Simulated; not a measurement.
# Energy of MnO2 along an even scaling of the cell

System: MnO2 (R-3m, 3 atoms in the cell).
Method: Kohn-Sham DFT of a periodic cell, PBEsol, all-electron LAPW, scalar-relativistic, spin-polarised.

The 7 runs differ only in the geometry, by an even scaling of the cell at fixed fractional positions. The structure derives from a Materials Project entry.

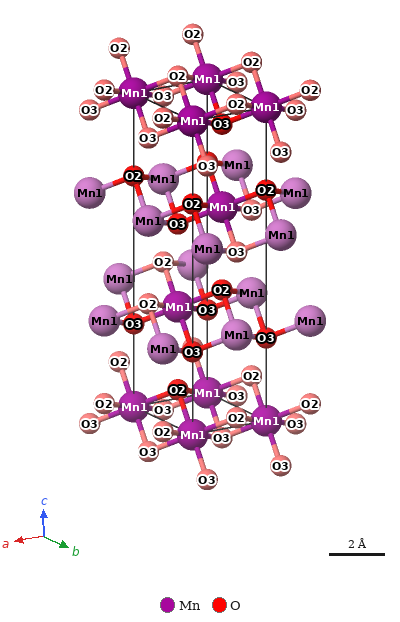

Figure 1. The structure of run 4 (ball-and-stick view of the cell 3 times as large as that of the calculation, set on its symmetry axes, seen at an oblique angle; neighbours outside the cell are drawn fainter; atoms are numbered from 1 in the order of the input). An atom can appear more than once, as a periodic image.

## Input of run 4
```yaml
crystal:
  lattice:
    - [1.4284348394, 0.824707239, 4.5839315268]
    - [-1.4284348394, 0.824707239, 4.5839315268]
    - [0.0, -1.6494144781, 4.5839315268]
  atoms:
    - { symbol: Mn, position: [0.0, 0.0, 0.0], spin: 4.0 }
    - { symbol: O, position: [0.73563551, 0.73563551, 0.73563551] }
    - { symbol: O, position: [0.26436449, 0.26436449, 0.26436449] }
kpoints:
  mp_grid: { grid: [11, 11, 11] }
scf:
  occupations: { method: fermi_dirac, width: 0.05 }
hamiltonian:
  xc: pbesol
  pseudopotentials: { kind: all_electron, lapw: { basis_error: 0.001 } }
magnetization:
  spin_polarized: true
output:
  forces: true
  stress: true
  eigenvalues: true
```

Command:
```bash
dft run input.yaml --threads 4 --pin off --max-ram 12288MiB --backend cpu --events-out ev --progress --plain --runs-dir out
```

Lattice vectors (Å) and fractional positions of run 4:
```
   1.428435    0.824707    4.583932
  -1.428435    0.824707    4.583932
   0.000000   -1.649414    4.583932
Mn  0.000000  0.000000  0.000000
O   0.735636  0.735636  0.735636
O   0.264364  0.264364  0.264364
```

Run 3 differs from it as follows:
```diff
-    - [1.4284348394, 0.824707239, 4.5839315268]
-    - [-1.4284348394, 0.824707239, 4.5839315268]
-    - [0.0, -1.6494144781, 4.5839315268]
+    - [1.4188477395, 0.8191721243, 4.5531659587]
+    - [-1.4188477395, 0.8191721243, 4.5531659587]
+    - [0.0, -1.6383442487, 4.5531659587]
```

## Results, with one run withheld

```tsv
run	volume per atom (Å³)	free energy per atom, from the lowest run given (meV)	pressure (GPa)	gap on the mesh (eV)
1	10.152	18.86	12.10	0.55
2	10.368	6.14	6.87	0.63
3	10.584	?	?	?
4	10.800	0.00	−1.98	0.78
5	11.016	5.23	−5.71	0.85
6	11.232	15.22	−9.04	0.92
7	11.448	29.44	−12.01	0.98
```

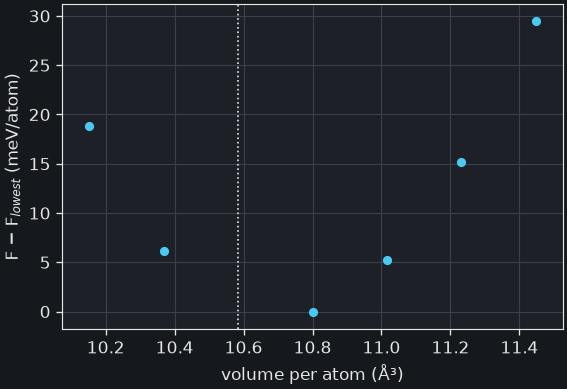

Figure 2. Free energy per atom of the runs given; the dotted line marks run 3.

What should run 3 give?

A cubic polynomial in V^(−2/3) (the Birch–Murnaghan form), fitted to the 6 runs given, misses them by under 0.01 meV per atom. With x = V^(−2/3) − 0.20442 Å⁻², it reads F = 0.267 − 1159 x + 3.624e+05 x² + 5.3778e+05 x³ (meV per atom). At run 3 it gives 0.09 meV per atom, and the run itself gives 0.09. The slope of the fit gives a pressure −dF/dV of 2.19 GPa there, and the run prints 2.19 GPa. The fit has its minimum at 10.694 Å³ per atom, where V d²F/dV² gives 206 GPa. Cell shape and fractional positions are held, so this is the stiffness under even scaling; the relaxed bulk modulus wasn't computed and can be far lower in a crystal of layers, chains or molecules like this one. The gap on the mesh goes, without turning, from 0.55 eV in run 1 to 0.98 eV in run 7; run 3 has 0.71 eV. These are gaps of this functional on this mesh, which can miss the band edges; they aren't the measured gap.

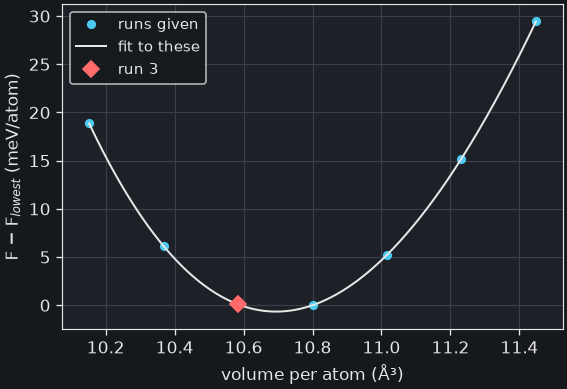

Figure 3. The fit and the withheld run.

## Output, shortened to warnings, some set-up lines, iterations and results (run 3)
```
Basis set: ecut = 458.13684574442334 eV, 681 PW (Γ), FFT grids on a1−a3, a2−a3, a3, exchange–correlation at level 2
Symmetry: 12 space group operations
k-points: 146 of 1331
Initial density: superposition of atomic densities (chi_scale 0.1, normalization cell, long waves kept (reshape's long-wave potential 0.16 eV rms))
[...]
SCF iter   1: F=—  HF=-35582.491919 eV  |F-HF|=—  |Δ(HF+E_count)|=         —  Δρ=7.28e-2 (↑7.28e-2 ↓5.35e-2)  dr2=3.84e0  dr2_m=2.89e-1  M=3.000 μB ∫|m|=3.105 μB  β_m=0.30  …
SCF iter   2: F=—  HF=-35581.695588 eV  |F-HF|=—  |Δ(HF+E_count)|=   7.96e-1  Δρ=3.03e-2 (↑1.75e-2 ↓3.03e-2)  dr2=3.05e-1  dr2_m=1.35e-1  M=3.000 μB ∫|m|=3.069 μB  β_m=0.31  …
SCF iter   3: F=—  HF=-35581.557052 eV  |F-HF|=—  |Δ(HF+E_count)|=   1.39e-1  Δρ=2.09e-2 (↑2.09e-2 ↓1.71e-2)  dr2=1.32e-1  dr2_m=7.30e-2  M=3.000 μB ∫|m|=3.064 μB  β_m=0.46  …
SCF iter   4: F=—  HF=-35581.576621 eV  |F-HF|=—  |Δ(HF+E_count)|=         —  Δρ=3.39e-3 (↑2.65e-3 ↓3.39e-3)  dr2=4.91e-4  dr2_m=2.52e-3  M=3.000 μB ∫|m|=3.038 μB  β_m=0.49  …
SCF iter   5: F=—  HF=-35581.578808 eV  |F-HF|=—  |Δ(HF+E_count)|=   2.19e-3  Δρ=1.39e-3 (↑8.70e-4 ↓1.39e-3)  dr2=1.80e-4  dr2_m=3.45e-4  M=3.000 μB ∫|m|=3.033 μB  β_m=0.74  …
SCF iter   6: F=—  HF=-35581.579216 eV  |F-HF|=—  |Δ(HF+E_count)|=   4.07e-4  Δρ=2.94e-4 (↑1.86e-4 ↓2.94e-4)  dr2=6.38e-5  dr2_m=8.94e-6  M=3.000 μB ∫|m|=3.030 μB  β_m=0.72  …
SCF iter   7: F=—  HF=-35581.579187 eV  |F-HF|=—  |Δ(HF+E_count)|=   2.92e-5  Δρ=5.06e-5 (↑5.06e-5 ↓3.90e-5)  dr2=1.78e-6  dr2_m=3.76e-7  M=3.000 μB ∫|m|=3.030 μB  β_m=0.78  …
SCF iter   8: F=—  HF=-35581.579188 eV  |F-HF|=—  |Δ(HF+E_count)|=   1.13e-6  Δρ=1.12e-5 (↑1.12e-5 ↓9.70e-6)  dr2=1.07e-8  dr2_m=2.81e-8  M=3.000 μB ∫|m|=3.030 μB  β_m=0.84  …
SCF iter   9: F=—  HF=-35581.579188 eV  |F-HF|=—  |Δ(HF+E_count)|=   1.56e-7  Δρ=1.26e-6 (↑1.26e-6 ↓9.06e-7)  dr2=1.30e-9  dr2_m=1.09e-10  M=3.000 μB ∫|m|=3.030 μB  β_m=0.86  …
SCF iter  10: F=-35581.579188 eV  HF=-35581.579188 eV  |F-HF|=1.46e-11  |Δ(HF+E_count)|=  8.00e-11  Δρ=1.48e-7 (↑1.48e-7 ↓1.46e-7)  dr2=6.31e-12  dr2_m=4.75e-12  M=3.000 μB …
SCF 1 converged in 10 iterations: F = -35581.579188 eV  dr2 = 6.31e-12
SCF converged after 10 iterations
Magnetization: 3.0000 μB (20.0000 up, 17.0000 down)
Absolute magnetization: 3.0300 μB (∫|ρ↑−ρ↓|)
Spin contamination: 0.0325 ħ² per cell (⟨S²⟩ above its minimum at these occupations)
Per-site moments (μB) at R_I (Å): [(2.6987855207506115, 1.0330297216754256), (0.059318135916693215, 0.8568607677254235), (0.059318135916693215, 0.8568607677254235)]
Free energy (F): -35581.579188 eV
Harris-Foulkes:  -35581.579188 eV  (|F-HF|=1.46e-11)
Internal energy: -35581.579169 eV  (E = F + TS)
E sigma→0 (E₀):  -35581.579178 eV
Entropy (-TS):   -0.000019 eV (-0.006 meV/atom)
Fermi energy:    8.814145 eV
--- Per-component energies (eV) ---
  E_band       = -6024.279513
  E_kinetic    = 35970.805859
  E_xc         = -1842.916199
  E_electrostatic = -69709.468828  (all electrons and nuclei)
  E_smearing   = -0.000019  (= −TS)
  E_closure    = 0.000000  (closes the sum)
  E_atoms      = -35556.000175  (free atoms, spherical and without spin; not in F)
  Σ components = -35581.579188   (vs F -35581.579188, Δ=0.00e0)
  Basis errors (estimates in eV, not in F): energy 4.4e-4 per atom: plane waves 4.0e-4 (2.4e-4 summed), levels above the bands 7.3e-127, relativity 5.7e-8, radial functions 3.8e-5, core shells 4.0e-7; eigenvalues (radial functions only) 1.3e-5; not estimated: angular momenta, meshes, grids; target …
--- Forces (eV/Å), atoms counted from 1 ---
  atom   1  Mn    -0.00000000     0.00000000    -0.00000000
  atom   2  O      0.00000000    -0.00000000     0.13445085
  atom   3  O      0.00000000     0.00000000    -0.13445085
  max |Σ_I F_I| component: 8.22e-32 eV/Å
--- Stress (GPa, compression-positive) ---
        2.065855       0.000000       0.000000
        0.000000       2.065855      -0.000000
        0.000000      -0.000000       2.452257
  P = ⅓ Tr σ = 2.1947 GPa (21.947 kbar)
```

Notes: Semilocal DFT without U tends to delocalise the d electrons of such compounds and to underestimate the gap.

Run times: 7 timed runs behind this (PBEsol single point; inputs of 3 atoms) took 27 to 46 s of wall time each (median 35 s), on 4 threads of AMD EPYC 7R43 (Zen 3). The hosts were shared, and the program was a development build.
